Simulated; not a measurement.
# TiRh: elastic constants, part 2 of 2

Aim: for TiRh, tighten the relaxation for response calculations and compute the elastic constants.

DFT PBEsol, scalar-relativistic, plane waves, PAW. The steps go on from the part before.

## (3) Elastic constants, atoms relaxed

input.yaml reads:

```yaml
crystal:
  lattice:
    - [2.9314020759, 0.0, 0.0]
    - [0.0, 2.9314020759, 0.0]
    - [0.0, 0.0, 3.3662650983]
  atoms:
    - { symbol: Ti, position: [0.5, 0.5, 0.5] }
    - { symbol: Rh, position: [0.0, 0.0, 0.0] }
basis:
  ecutwfc: 420
kpoints:
  mp_grid: { grid: [14, 14, 12] }
hamiltonian:
  xc: pbesol
scf:
  occupations: { method: fermi_dirac, width: 0.15 }
output:
  forces: true
  stress: true
  eigenvalues: true
elastic:
  mode: relaxed_ion
  amplitude: 0.005
```

Started as:

```console
dft run input.yaml --threads 1 --pin off --max-ram 2560MiB --backend cpu --events-out ev --progress --plain --runs-dir out
```

The log of the run:

```text
Warning: RAYON_NUM_THREADS=1 ignored (pool sized by the plan → 1); use --threads N
band count auto-derived: 21 (N_el = 29.0; filled up to band 15; 19 by the electrons, moments and atoms)
Engine: dft, x86_64-unknown-linux-gnu
Pseudopotentials: kind: paw
Pseudopotential: Ti, paw, valence charge 12, recommended cutoff 420 eV (normal), Ti.paw
Pseudopotential: Rh, paw, valence charge 17, recommended cutoff 420 eV (normal), Rh.paw
Functional definition: PBEsol
  exchange = pbesol_x
  correlation = pbesol_c
Crystal: 2 atoms, lattice volume = 28.927 Å³
Basis set: ecut = 420 eV, 575 PW (Γ), exchange–correlation on 40×40×48 points (8 copies of the dense FFT grid, shifted against one another)
Bands: 21, of which v1, the nominal top of the filled ones, is band 15 counted from 1 (14 counted from 0)
Symmetry: 16 space group operations
Space group: P4/mmm (ITA 123), of the structure as read, at distance tolerance 3.1e-5 Å
k-points: 252 of 2352
Non-local potential: Ti, projectors of the file, l = 0: 3, l = 1: 2, l = 2: 3, l = 3: 1
Non-local potential: Rh, projectors of the file, l = 0: 3, l = 1: 2, l = 2: 2, l = 3: 1
PAW form: soft (Blöchl's): semilocal exchange-correlation on the pseudo side does not see the compensation charge
PAW frozen core: Ti, regenerated for the run's functional, and the local potential with it (the file was generated under x = pbe(κ = 0.804, μ = 0.2195149727645171), c = pbe(β = 0.06672455060314922))
PAW frozen core: Rh, regenerated for the run's functional, and the local potential with it (the file was generated under x = pbe(κ = 0.804, μ = 0.2195149727645171), c = pbe(β = 0.06672455060314922))
PAW one-centre angular grid: Ti, 590 points (default); XC on 64 Gauss nodes
PAW one-centre angular grid: Rh, 590 points (default); XC on 64 Gauss nodes
Initial density: superposition of atomic densities (neutral atoms: chi_scale 0, normalization atom), corrected by the library's trained network
Initial wavefunctions: pseudopotential atomic-orbital guess
Functional: x = pbesol(κ = 0.804, μ = 0.12345679012345678), c = pbesol(β = 0.046)
SCF iter   1: F=—  HF=-8814.228081 eV  |F-HF|=—  |Δ(HF+E_count)|=         —  Δρ=1.02e-2  dr2=2.77e-2  ethr=1.77e-3  ⟨swp⟩=4.5  Hψ=20008  notcnv=0
preconditioner: auto → none  [metal: Δε(μ)=0.003 eV  Ē_g=6.709 eV  σ=0.150 eV  W_gap=0.01  n_scr=6 (ndim 8)  ℏωp=24.9 eV  f_vac=0.000  D(μ)=2.16/eV (n_scr^D=26)  sad-step TF]
SCF iter   2: F=—  HF=-8814.224393 eV  |F-HF|=—  |Δ(HF+E_count)|=   3.69e-3  Δρ=5.30e-3  dr2=8.99e-3  ethr=9.56e-5  ⟨swp⟩=1.0  Hψ=7308  notcnv=0
SCF iter   3: F=—  HF=-8814.222678 eV  |F-HF|=—  |Δ(HF+E_count)|=   1.71e-3  Δρ=5.98e-4  dr2=1.37e-4  ethr=3.10e-5  ⟨swp⟩=2.3  Hψ=6599  notcnv=0
SCF iter   4: F=—  HF=-8814.222679 eV  |F-HF|=—  |Δ(HF+E_count)|=   4.52e-7  Δρ=1.22e-4  dr2=4.01e-6  ethr=4.74e-7  ⟨swp⟩=1.2  Hψ=5341  notcnv=0
SCF iter   5: F=—  HF=-8814.222645 eV  |F-HF|=—  |Δ(HF+E_count)|=   3.37e-5  Δρ=3.04e-5  dr2=3.37e-7  ethr=1.38e-8  ⟨swp⟩=2.3  Hψ=7921  notcnv=0
SCF iter   6: F=—  HF=-8814.222645 eV  |F-HF|=—  |Δ(HF+E_count)|=   2.77e-7  Δρ=4.65e-6  dr2=7.45e-9  ethr=1.16e-9  ⟨swp⟩=1.3  Hψ=5400  notcnv=0
SCF iter   7: F=—  HF=-8814.222645 eV  |F-HF|=—  |Δ(HF+E_count)|=   1.58e-9  Δρ=6.92e-7  dr2=1.22e-10  ethr=2.57e-11  ⟨swp⟩=2.3  Hψ=7176  notcnv=0
SCF iter   8: F=—  HF=-8814.222645 eV  |F-HF|=—  |Δ(HF+E_count)|=  1.09e-11  Δρ=5.82e-8  dr2=3.66e-13  ethr=4.20e-13 (applied; sched 1.00e-12)  ⟨swp⟩=2.2  Hψ=8530  notcnv=0
SCF iter   9: F=-8814.222645 eV  HF=-8814.222645 eV  |F-HF|=1.82e-12  |Δ(HF+E_count)|=    0.00e0  Δρ=7.94e-9  dr2=1.62e-14  ethr=1.00e-12  ⟨swp⟩=4.0  Hψ=16755  notcnv=0
the search or the solves at the SCF's close seem to have found levels that the self-consistency loop had missed (the run counts 1). By its estimate they hold under 1e-12 electrons; where the run keeps them, the occupations were computed again with them
SCF 1 converged in 9 iterations: F = -8814.222645 eV  dr2 = 1.62e-14
Crystal: 2 atoms, lattice volume = 28.637 Å³
Basis set: ecut = 420 eV, 559 PW (Γ), exchange–correlation on 40×40×48 points (8 copies of the dense FFT grid, shifted against one another)
Symmetry: 8 space group operations
k-points: 448 of 2352
Initial density: handed on by an earlier stage of this run
Initial wavefunctions: those handed on with the density
iter 1 solved again at ethr=3.35e-5 eV; its pass at ethr=3.10e-3 eV (dr2=9.72e-3 eV) is discarded
[... 1 line left out ...]
preconditioner: auto → none  [metal: Δε(μ)=0.001 eV  Ē_g=6.763 eV  σ=0.150 eV  W_gap=0.00  n_scr=6 (ndim 8)  ℏωp=25.0 eV  f_vac=0.000  D(μ)=2.15/eV (n_scr^D=26)]
[... 8 lines left out ...]
SCF 2 converged in 9 iterations: F = -8814.219905 eV  dr2 = 9.84e-14
Crystal: 2 atoms, lattice volume = 29.216 Å³
[... 2 lines left out ...]
preconditioner: auto → none  [metal: Δε(μ)=0.011 eV  Ē_g=6.632 eV  σ=0.150 eV  W_gap=0.02  n_scr=6 (ndim 8)  ℏωp=24.8 eV  f_vac=0.000  D(μ)=2.20/eV (n_scr^D=26)]
[... 6 lines left out ...]
SCF 3 converged in 7 iterations: F = -8814.220094 eV  dr2 = 5.02e-14
Crystal: 2 atoms, lattice volume = 29.071 Å³
[... 1 line left out ...]
preconditioner: auto → none  [metal: Δε(μ)=0.003 eV  Ē_g=6.670 eV  σ=0.150 eV  W_gap=0.00  n_scr=6 (ndim 8)  ℏωp=24.8 eV  f_vac=0.000  D(μ)=2.18/eV (n_scr^D=26)]
[... 3 lines left out ...]
SCF 4 converged in 4 iterations: F = -8814.221996 eV  dr2 = 2.86e-14
Crystal: 2 atoms, lattice volume = 28.782 Å³
Basis set: ecut = 420 eV, 567 PW (Γ), exchange–correlation on 40×40×48 points (8 copies of the dense FFT grid, shifted against one another)
[... 1 line left out ...]
preconditioner: auto → none  [metal: Δε(μ)=0.002 eV  Ē_g=6.744 eV  σ=0.150 eV  W_gap=0.00  n_scr=6 (ndim 8)  ℏωp=25.0 eV  f_vac=0.000  D(μ)=2.15/eV (n_scr^D=26)]
[... 3 lines left out ...]
SCF 5 converged in 4 iterations: F = -8814.221967 eV  dr2 = 6.12e-14
[... 2 lines left out ...]
preconditioner: auto → none  [metal: Δε(μ)=0.004 eV  Ē_g=6.771 eV  σ=0.150 eV  W_gap=0.01  n_scr=6 (ndim 8)  ℏωp=25.0 eV  f_vac=0.000  D(μ)=2.17/eV (n_scr^D=26)]
[... 9 lines left out ...]
SCF 6 converged in 10 iterations: F = -8814.220143 eV  dr2 = 3.34e-15
[... 2 lines left out ...]
preconditioner: auto → none  [metal: Δε(μ)=0.008 eV  Ē_g=6.628 eV  σ=0.150 eV  W_gap=0.01  n_scr=6 (ndim 8)  ℏωp=24.8 eV  f_vac=0.000  D(μ)=2.18/eV (n_scr^D=26)]
[... 6 lines left out ...]
SCF 7 converged in 7 iterations: F = -8814.220170 eV  dr2 = 1.97e-14
[... 1 line left out ...]
preconditioner: auto → none  [metal: Δε(μ)=0.006 eV  Ē_g=6.667 eV  σ=0.150 eV  W_gap=0.01  n_scr=6 (ndim 8)  ℏωp=24.8 eV  f_vac=0.000  D(μ)=2.17/eV (n_scr^D=26)]
[... 3 lines left out ...]
SCF 8 converged in 4 iterations: F = -8814.222018 eV  dr2 = 7.88e-14
[... 1 line left out ...]
preconditioner: auto → none  [metal: Δε(μ)=0.004 eV  Ē_g=6.747 eV  σ=0.150 eV  W_gap=0.01  n_scr=6 (ndim 8)  ℏωp=25.0 eV  f_vac=0.000  D(μ)=2.17/eV (n_scr^D=26)]
[... 3 lines left out ...]
SCF 9 converged in 4 iterations: F = -8814.222023 eV  dr2 = 8.75e-15
Crystal: 2 atoms, lattice volume = 28.926 Å³
Basis set: ecut = 420 eV, 563 PW (Γ), exchange–correlation on 40×40×48 points (8 copies of the dense FFT grid, shifted against one another)
Symmetry: 4 space group operations
k-points: 688 of 2352
[... 2 lines left out ...]
preconditioner: auto → none  [metal: Δε(μ)=0.002 eV  Ē_g=6.707 eV  σ=0.150 eV  W_gap=0.00  n_scr=6 (ndim 8)  ℏωp=24.9 eV  f_vac=0.000  D(μ)=2.17/eV (n_scr^D=26)]
[... 6 lines left out ...]
SCF 10 converged in 7 iterations: F = -8814.222065 eV  dr2 = 4.91e-14
[... 8 lines left out ...]
SCF 11 converged in 7 iterations: F = -8814.222065 eV  dr2 = 9.42e-15
[... 4 lines left out ...]
SCF 12 converged in 4 iterations: F = -8814.222498 eV  dr2 = 2.37e-14
[... 4 lines left out ...]
SCF 13 converged in 4 iterations: F = -8814.222498 eV  dr2 = 2.19e-14
k-points: 399 of 2352
[... 2 lines left out ...]
preconditioner: auto → none  [metal: Δε(μ)=0.003 eV  Ē_g=6.707 eV  σ=0.150 eV  W_gap=0.00  n_scr=6 (ndim 8)  ℏωp=24.9 eV  f_vac=0.000  D(μ)=2.17/eV (n_scr^D=26)]
[... 6 lines left out ...]
SCF 14 converged in 7 iterations: F = -8814.222171 eV  dr2 = 2.37e-14
[... 6 lines left out ...]
SCF iter   6: F=—  HF=-8814.222171 eV  |F-HF|=—  |Δ(HF+E_count)|=    0.00e0  Δρ=5.65e-8  dr2=3.63e-13  ethr=3.12e-14 (applied; sched 1.00e-12)  ⟨swp⟩=1.3  Hψ=8546  notcnv=0
SCF iter   7: F=-8814.222171 eV  HF=-8814.222171 eV  |F-HF|=1.82e-12  |Δ(HF+E_count)|=    0.00e0  Δρ=1.54e-8  dr2=6.19e-15  ethr=1.00e-12  ⟨swp⟩=4.0  Hψ=24529  notcnv=0
SCF 15 converged in 7 iterations: F = -8814.222171 eV  dr2 = 6.19e-15
SCF iter   1: F=—  HF=-8814.222525 eV  |F-HF|=—  |Δ(HF+E_count)|=         —  Δρ=3.73e-5  dr2=8.28e-9  ethr=1.00e-12  ⟨swp⟩=8.6  Hψ=54156  notcnv=0
SCF iter   2: F=—  HF=-8814.222525 eV  |F-HF|=—  |Δ(HF+E_count)|=   6.09e-8  Δρ=1.87e-5  dr2=2.07e-9  ethr=1.00e-12  ⟨swp⟩=2.0  Hψ=12723  notcnv=0
SCF iter   3: F=—  HF=-8814.222525 eV  |F-HF|=—  |Δ(HF+E_count)|=   2.03e-8  Δρ=4.08e-8  dr2=4.02e-13  ethr=1.00e-12  ⟨swp⟩=1.9  Hψ=9394  notcnv=0
SCF iter   4: F=-8814.222525 eV  HF=-8814.222525 eV  |F-HF|=1.82e-12  |Δ(HF+E_count)|=  3.64e-12  Δρ=1.36e-8  dr2=3.80e-14  ethr=1.00e-12  ⟨swp⟩=4.0  Hψ=24960  notcnv=0
SCF 16 converged in 4 iterations: F = -8814.222525 eV  dr2 = 3.80e-14
SCF iter   1: F=—  HF=-8814.222525 eV  |F-HF|=—  |Δ(HF+E_count)|=         —  Δρ=3.73e-5  dr2=8.29e-9  ethr=1.00e-12  ⟨swp⟩=8.8  Hψ=56090  notcnv=0
SCF iter   2: F=—  HF=-8814.222525 eV  |F-HF|=—  |Δ(HF+E_count)|=   6.09e-8  Δρ=1.87e-5  dr2=2.07e-9  ethr=1.00e-12  ⟨swp⟩=2.0  Hψ=12789  notcnv=0
SCF iter   3: F=—  HF=-8814.222525 eV  |F-HF|=—  |Δ(HF+E_count)|=   2.03e-8  Δρ=4.22e-8  dr2=4.39e-13  ethr=1.00e-12  ⟨swp⟩=1.9  Hψ=9371  notcnv=0
SCF iter   4: F=-8814.222525 eV  HF=-8814.222525 eV  |F-HF|=3.64e-12  |Δ(HF+E_count)|=    0.00e0  Δρ=1.40e-8  dr2=3.85e-14  ethr=1.00e-12  ⟨swp⟩=4.0  Hψ=24987  notcnv=0
SCF 17 converged in 4 iterations: F = -8814.222525 eV  dr2 = 3.85e-14
SCF converged after 9 iterations
Free energy (F): -8814.222645 eV
Harris-Foulkes:  -8814.222645 eV  (|F-HF|=1.82e-12)
Internal energy: -8814.063427 eV  (E = F + TS)
E sigma→0 (E₀):  -8814.143036 eV
Entropy (-TS):   -0.159219 eV (-79.609 meV/atom)
Fermi energy:    18.996555 eV
--- Per-component energies (eV) ---
  E_band       = -242.139321
  E_kinetic    = 847.843845
  E_local      = -2418.279349  (includes V_loc(G=0)·N_el)
  E_nonlocal   = 364.659360
  E_hartree    = 903.430156
  E_xc         = -318.802399
  E_vxc        = -401.453823  (∫ρ·V_xc dr)
  E_paw        = -4546.034504  (= ΣΔE_a)
  E_vpaw       = -441.770568  (= ΣTr[D̂ρ^β])
  E_aug_tail   = 0.000898  (compensation charges beyond the density's cutoff)
  E_ewald      = -3647.297018
  E_core_change = 0.415584  (= ΣΔE_core)
  E_smearing   = -0.159219  (= −TS)
  E_closure    = -0.000000  (closes the sum)
  Σ components = -8814.222645   (vs F -8814.222645, Δ=0.00e0)
--- Forces (eV/Å), atoms counted from 1 ---
  atom   1  Ti     0.00000000    -0.00000000     0.00000000
  atom   2  Rh     0.00000000     0.00000000     0.00000000
  max |Σ_I F_I| component: 4.10e-29 eV/Å
--- Stress (GPa, compression-positive) ---
        0.002878       0.000000       0.000000
        0.000000       0.002878       0.000000
        0.000000       0.000000      -0.006752
  P = ⅓ Tr σ = -0.0003 GPa (-0.003 kbar)
--- Band table (eV; the first three rows and the last of 252) ---
  k-point 0: bands = ["-59.7824", "-38.0441", "-27.6994", "-27.6336", "-27.6336", "-14.3588", "-14.2225", "-14.2225", "11.4661", "13.6155", "13.7875", "16.5366", "16.5366", "17.3805", "19.2940", "20.3905", "21.7541", "21.8779", "21.8779", "25.2997", "29.4040"]
  k-point 1: bands = ["-59.7823", "-38.0440", "-27.7008", "-27.6333", "-27.6333", "-14.3668", "-14.2228", "-14.2228", "11.5824", "13.6856", "13.8335", "16.5490", "16.5490", "17.4031", "19.1998", "20.3611", "21.7161", "21.7208", "21.7208", "24.8747", "29.6970"]
  k-point 2: bands = ["-59.7820", "-38.0437", "-27.7047", "-27.6324", "-27.6324", "-14.3885", "-14.2238", "-14.2238", "11.9202", "13.8850", "13.9665", "16.5862", "16.5862", "17.4666", "18.9379", "20.2533", "21.3250", "21.3250", "21.6109", "23.8597", "30.4988"]
  k-point 251: bands = ["-59.7557", "-37.9614", "-27.7775", "-27.7775", "-27.6978", "-14.5324", "-14.5324", "-14.3985", "14.6001", "15.1146", "15.1146", "16.8745", "17.4843", "17.4843", "17.9713", "18.7689", "21.3730", "22.1374", "27.9072", "28.3757", "28.3757"]
--- Elastic constants: 4 strain directions × 4 members + reference (group order 16) ---
  dense FFT box of the reference and of every strained cell: 20×20×24
  strains applied: 11, 33, 23, 12; error gains: componentwise 1.00 (the most a stress slope's error grows in a printed constant), spectral 1.41 (1 for all six strains in a standard setting)
  C = ∂σ_k/∂η_j (tension-positive GPa; Voigt order 11 22 33 23 13 12):
       292.875    140.509    181.596      0.000      0.000     -0.000
       140.509    292.875    181.596      0.000      0.000     -0.000
       181.595    181.595    275.431      0.000      0.000     -0.000
         0.000      0.000      0.000     64.046      0.000      0.000
         0.000      0.000      0.000      0.000     64.046      0.000
        -0.000     -0.000      0.000      0.000      0.000     52.507
  reference stress σ⁰ (GPa):     -0.003     -0.003      0.007     -0.000     -0.000     -0.000
  C* (energy form; C + prestress term) asymmetry max|C*_kj − C*_jk| = 8.729e-3 GPa — a small one proves nothing (zero by symmetry where the batch's group is 432, −43m or m−3m); a large one is finite-difference/SCF noise where every solve meets its electron count
  moduli (Voigt/Reuss/Hill, GPa): K = 207.62/207.14/207.38   G = 59.95/57.66/58.80   E = 161.18   ν = 0.370
  mechanically stable: yes (min eigenvalue of sym C = 52.51 GPa)
  strain η (Voigt 11):  stress-route row diagonal C_11 = 292.87 GPa, energy-path curvature d²(F+E_count+ΔE)/dδ²/Ω₀ = 292.80 GPa
    cells at ±δ against ±2δ: C31 181.65 and 181.80 GPa, apart by 0.05 % of the column's largest entry
         δ    σ_11 (GPa)             F (eV)   n_scf  n_hpsi   n_pw
    -1.000e-2      -3.0823       -8814.2199055       9  169082    578   relax 0 steps, max|allowed force component| 3.94e-31 eV/Å
    -5.000e-3      -1.5052       -8814.2219674       4  131858    584   relax 0 steps, max|allowed force component| 5.92e-30 eV/Å
     5.000e-3       1.4239       -8814.2219964       4  131682    584   relax 0 steps, max|allowed force component| 6.31e-30 eV/Å
     1.000e-2       2.7782       -8814.2200942       7  145788    592   relax 0 steps, max|allowed force component| 6.31e-30 eV/Å
  strain η (Voigt 33):  stress-route row diagonal C_33 = 275.43 GPa, energy-path curvature d²(F+E_count+ΔE)/dδ²/Ω₀ = 275.40 GPa
    cells at ±δ against ±2δ: C13 181.65 and 181.81 GPa, apart by 0.06 % of the column's largest entry
         δ    σ_33 (GPa)             F (eV)   n_scf  n_hpsi   n_pw
    -1.000e-2      -2.7892       -8814.2201434      10  101222    576   relax 0 steps, max|allowed force component| 5.29e-29 eV/Å
    -5.000e-3      -1.3813       -8814.2220228       4   71024    576   relax 0 steps, max|allowed force component| 1.01e-29 eV/Å
     5.000e-3       1.3725       -8814.2220178       4   79484    584   relax 0 steps, max|allowed force component| 6.55e-29 eV/Å
     1.000e-2       2.7156       -8814.2201704       7   78952    588   relax 0 steps, max|allowed force component| 2.96e-30 eV/Å
  strain η (Voigt 23):  stress-route row diagonal C_44 = 64.05 GPa, energy-path curvature d²(F+E_count+ΔE)/dδ²/Ω₀ = 63.99 GPa
    cells at ±δ against ±2δ: C44 64.05 and 64.08 GPa, apart by 0.03 % of the column's largest entry
         δ    σ_23 (GPa)             F (eV)   n_scf  n_hpsi   n_pw
    -1.000e-2      -0.6408       -8814.2220654       7  231501    580   relax 0 steps, max|allowed force component| 2.13e-29 eV/Å
    -5.000e-3      -0.3203       -8814.2224981       4  195781    584   relax 0 steps, max|allowed force component| 0.00e0 eV/Å
     5.000e-3       0.3203       -8814.2224981       4  193803    584   relax 0 steps, max|allowed force component| 0.00e0 eV/Å
     1.000e-2       0.6407       -8814.2220654       7  205946    580   relax 0 steps, max|allowed force component| 1.34e-29 eV/Å
  strain η (Voigt 12):  stress-route row diagonal C_66 = 52.51 GPa, energy-path curvature d²(F+E_count+ΔE)/dδ²/Ω₀ = 52.48 GPa
    cells at ±δ against ±2δ: C66 52.51 and 52.51 GPa, apart by 0.00 % of the column's largest entry
         δ    σ_12 (GPa)             F (eV)   n_scf  n_hpsi   n_pw
    -1.000e-2      -0.5251       -8814.2221712       7  136573    584   relax 0 steps, max|allowed force component| 7.49e-30 eV/Å
    -5.000e-3      -0.2625       -8814.2225251       4  109317    584   relax 0 steps, max|allowed force component| 2.68e-29 eV/Å
     5.000e-3       0.2625       -8814.2225251       4  107315    584   relax 0 steps, max|allowed force component| 2.64e-29 eV/Å
     1.000e-2       0.5251       -8814.2221712       7  116998    584   relax 0 steps, max|allowed force component| 1.14e-28 eV/Å
```

It took 2.4 min on 1 thread of Intel Xeon 6975P-C (Granite Rapids), shared host; peak memory 0.7 GiB.

Derived from the tensor and the density, 8.655 g/cm³, with v_l = √((B+4G/3)/ρ), v_t = √(G/ρ), v_m = [(2/v_t³+1/v_l³)/3]^(−1/3) and Θ = (ħ/k_B)·v_m·(6π²n/V)^(1/3):

| quantity | value |
| --- | --- |
| bulk modulus B | 207.4 GPa |
| shear modulus G | 58.8 GPa |
| B/G | 3.53 |
| universal anisotropy index | 0.20 |
| sound speeds v_l, v_t | 5746, 2607 m/s |
| Debye temperature Θ | 359 K |

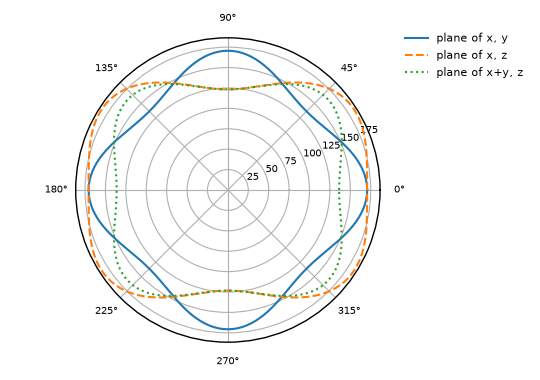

Young's modulus (GPa, as the radius) by direction in planes through the Cartesian axes; the angle runs from the first direction named to the second, and planes that repeat another are left out.

## (4) What came out

What follows sums up all 2 parts.

| quantity | value |
| --- | --- |
| C11, C12, C44 (relaxed-ion) | 293, 141, 64 GPa |
| C33, C13, C66 (relaxed-ion) | 275, 182, 53 GPa |
| B, G, E (Hill) (relaxed-ion) | 207, 59, 161 GPa |
| Poisson ratio (relaxed-ion) | 0.37 |
| Debye temperature | 359 K |

**Reading.** It is stable against strain: the least eigenvalue of C is 53 GPa. B/G = 3.53 lies over 1.75, which by Pugh's rule of thumb suggests ductile behaviour; Young's modulus ranges from about 123 to 183 GPa with direction. In a metal such response values depend on mesh and smearing, which were not converged here.
